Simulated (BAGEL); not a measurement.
# OCS (carbonyl sulfide) at HF/def2-TZVP (density fitting with cc-pvqz-jkfit)

Aim: the vertical singlet–triplet gap of OCS (carbonyl sulfide) at HF/def2-TZVP (density fitting with cc-pvqz-jkfit), from 2 runs. 

The calculation is run with BAGEL 1.2.2.

**Experimental background.**

NIST CCCBDB quotes, for the gas: dipole moment 0.71 D.

How close the calculation comes is told below.

## Step 1: The molecule

OCS has 3 atoms, charge 0, and is taken as a singlet. SMILES: `O=C=S`. The shape is that of a PBE0-D4/def2-TZVP optimisation.

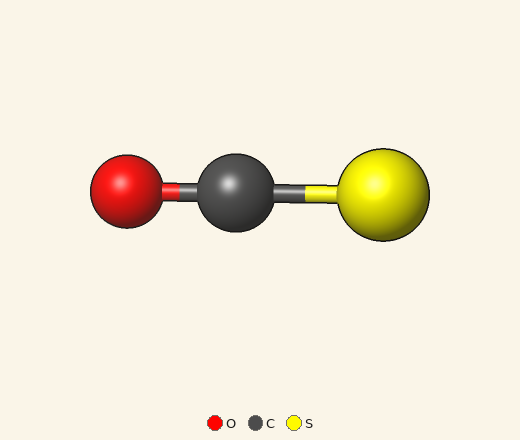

Viewed from a chosen angle; oxygen red, carbon dark grey, sulfur yellow.

## Step 2: The energy at HF/def2-TZVP (density fitting with cc-pvqz-jkfit)

Input file input.json:

```json
{ "bagel": [

{
  "title": "molecule",
  "basis": "def2-tzvp.json",
  "df_basis": "cc-pvqz-jkfit",
  "angstrom": true,
  "geometry": [
    { "atom": "O", "xyz": [    0.921990,    0.684410,    0.582150 ] },
    { "atom": "C", "xyz": [    0.096740,    0.071800,    0.061080 ] },
    { "atom": "S", "xyz": [   -1.018720,   -0.756210,   -0.643230 ] }
  ]
},
{
  "title": "hf"
},
{
  "title": "print",
  "file": "orbitals.molden",
  "orbitals": true
}

]}
```

The basis set def2-TZVP is read from a file made from the Basis Set Exchange's data (not shown).

Launch:

```sh
$ BAGEL_NUM_THREADS=1 BAGEL input.json > input.out
```

The log of the run:

```text
* using 1 threads per process

  ===============================================================
  ===============================================================

  *** Geometry ***

  { "atom" : "O", "xyz" : [      1.742309,      1.293347,      1.100104 ] },
  { "atom" : "C", "xyz" : [      0.182812,      0.135682,      0.115424 ] },
  { "atom" : "S", "xyz" : [     -1.925102,     -1.429030,     -1.215529 ] },

  Number of auxiliary basis functions:      360

  Since a DF basis is specified, we compute 2- and 3-index integrals:
    o Being stored without compression. Storage requirement is 0.028 GB

  Number of basis functions:       99
  Number of electrons      :       30

    * METHOD: MOLECULE                             0.14

  *** RHF ***

  === Nuclear Repulsion ===
    79.6549958938

      * DIIS with orbital gradients will be used.

  === RHF iteration (def2-tzvp.json) ===
      0       -510.16364077          0.02260522           0.04
      1       -510.19268693          0.02280242           0.04
      2       -510.33871452          0.00157897           0.04
      3       -510.34005035          0.00044474           0.04
      4       -510.34014737          0.00017168           0.04
      5       -510.34016184          0.00005530           0.04
      6       -510.34016445          0.00002531           0.04
      7       -510.34016498          0.00000527           0.04
      8       -510.34016499          0.00000420           0.04
      9       -510.34016500          0.00000048           0.04
     10       -510.34016500          0.00000013           0.04
     11       -510.34016500          0.00000006           0.04
     12       -510.34016500          0.00000002           0.04
     13       -510.34016500          0.00000001           0.04
    * SCF iteration converged.

    * Permanent dipole moment:
           (    0.204404,     0.151740,     0.129062) a.u.

    * METHOD: HF                                   0.64

    * METHOD: PRINT                                0.02

  ===============================================================
```

It took 0.99 s on 1 thread of Arm Neoverse V1, shared host; peak memory 0.093 GiB.

## Step 3: The triplet at the same level

Input file hf.json:

```json
{ "bagel" : [

{
  "title" : "molecule",
  "basis" : "def2-tzvp.json",
  "df_basis" : "cc-pvqz-jkfit",
  "angstrom" : "true",
  "geometry" : [
    { "atom" : "O", "xyz" : [       0.921990,       0.684410,       0.582150 ] },
    { "atom" : "C", "xyz" : [       0.096740,       0.071800,       0.061080 ] },
    { "atom" : "S", "xyz" : [      -1.018720,      -0.756210,      -0.643230 ] }
  ]
},

{ "title" : "uhf", "nopen" : 2 },

{ "title" : "print", "file" : "orbitals.molden", "orbitals" : "true" }

]}
```

The basis set def2-TZVP is read from a file made from the Basis Set Exchange's data (not shown).

Launch:

```sh
$ BAGEL_NUM_THREADS=1 BAGEL hf.json > hf.out
```

The log of the run:

```text
* using 1 threads per process

  ===============================================================
  ===============================================================

  *** Geometry ***

  { "atom" : "O", "xyz" : [      1.742309,      1.293347,      1.100104 ] },
  { "atom" : "C", "xyz" : [      0.182812,      0.135682,      0.115424 ] },
  { "atom" : "S", "xyz" : [     -1.925102,     -1.429030,     -1.215529 ] },

  Number of auxiliary basis functions:      360

  Since a DF basis is specified, we compute 2- and 3-index integrals:
    o Being stored without compression. Storage requirement is 0.028 GB

  Number of basis functions:       99
  Number of electrons      :       30

    * METHOD: MOLECULE                             0.15

  *** Open-shell HF ***

  === Nuclear Repulsion ===
    79.6549958938

      * DIIS with orbital gradients will be used.

  === UHF iteration (def2-tzvp.json) ===
      0       -509.94520391          0.04770484           0.09
      1       -510.00053352          0.04754056           0.09
      2       -510.05927786          0.03913633           0.09
      3       -510.18052823          0.00238250           0.09
      4       -510.18208192          0.00106939           0.09
      5       -510.18242208          0.00038348           0.09
      6       -510.18252149          0.00018207           0.09
      7       -510.18255659          0.00013338           0.09
      8       -510.18257981          0.00008599           0.08
      9       -510.18259031          0.00006595           0.09
     10       -510.18259787          0.00002125           0.09
     11       -510.18259881          0.00000718           0.09
     12       -510.18259896          0.00000334           0.09
     13       -510.18259900          0.00000212           0.09
     14       -510.18259901          0.00000159           0.09
     15       -510.18259901          0.00000132           0.09
     16       -510.18259902          0.00000117           0.09
     17       -510.18259902          0.00000085           0.09
     18       -510.18259903          0.00000052           0.09
     19       -510.18259903          0.00000028           0.09
     20       -510.18259903          0.00000017           0.09
     21       -510.18259903          0.00000013           0.09
     22       -510.18259903          0.00000012           0.09
     23       -510.18259903          0.00000007           0.09
     24       -510.18259903          0.00000004           0.10
     25       -510.18259903          0.00000003           0.10
     26       -510.18259903          0.00000002           0.09
     27       -510.18259903          0.00000001           0.09
    * SCF iteration converged.

    * S^2 (UHF) is 2.0327

    * Permanent dipole moment:
           (    0.602319,     0.447104,     0.380309) a.u.

    * METHOD: UHF                                  2.63

    * METHOD: PRINT                                0.02

  ===============================================================
```

Wall time 3 s (1 thread of Arm Neoverse V1, shared host); peak memory 0.14 GiB.

## Step 4: Outcome

Level: HF/def2-TZVP (density fitting with cc-pvqz-jkfit).

| quantity | value |
| --- | --- |
| singlet: total energy | -510.34017 Eh |
| singlet: dipole moment | 0.73 D |
| singlet: HOMO energy | -11.43 eV |
| singlet: LUMO energy | 3.11 eV |
| singlet: HOMO–LUMO gap | 14.54 eV |
| triplet: total energy | -510.18260 Eh |
| triplet: dipole moment | 2.14 D |
| triplet: ⟨S²⟩ | 2.033 |
| vertical energy of the triplet above the singlet | 4.288 eV |

In words: At this shape the triplet lies 4.29 eV (99 kcal/mol) above the singlet. At HF/def2-TZVP: The measured dipole moment is 0.71 D (NIST CCCBDB); the computed value is 0.02 D (2.2 %) too high.
